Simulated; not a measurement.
# CdCl₂: states at the band edges and the Seebeck coefficient

CdCl₂ (space group P4̄m2, No. 115), with a = 3.986 Å and c = 5.658 Å. The bands were computed in the unnamed code with PBEsol on 14 × 14 × 10 k-points. Transport follows from them with one relaxation time τ for all states and with bands that stay as they are when carriers are added. The cell was relaxed with the same functional.

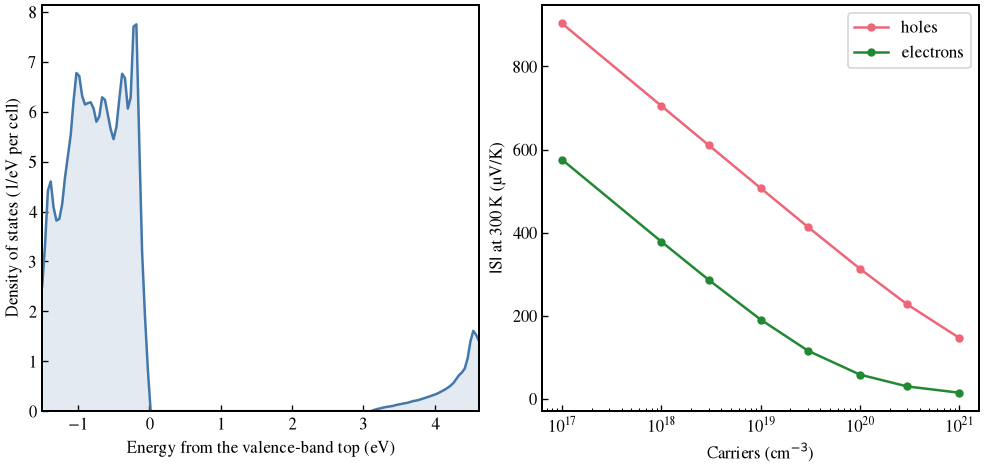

The computed gap is 3.12 eV; gaps from PBEsol are as a rule too small. Within 0.3 eV of the edges of the gap the cell has 1.4 states below and 0.020 above, both spins counted. Where an edge holds more states, the same number of carriers leaves the Fermi level further out of the band, so |S| is larger for holes: 313 against 58 µV/K for electrons at 10²⁰ cm⁻³. Spin–orbit coupling is left out; it would split the bands at the edges, which can change the curves for holes most. CdCl₂ normally takes another structure (R3̄m).

Measured cost of this study's runs, whether or not they are used above (unnamed code, PBEsol, CdCl2, 3 atoms, cutoff 420 eV), all on 2 threads of Arm Neoverse V2, shared host:

| run | k-mesh | dense mesh | runs | wall time |
| --- | --- | --- | --- | --- |
| SCF | 4×4×4 | – | 1 | 1.8 s |
| cell relaxation | 6×6×4 | – | 2 | 5.5 to 23 s each |
| SCF, dense-mesh levels and bands, from a saved state | 6×6×4 | 14×14×10 | 1 | 21 s |
| SCF and states at listed k-points, from a saved state | 6×6×4 | – | 1 | 10 s |
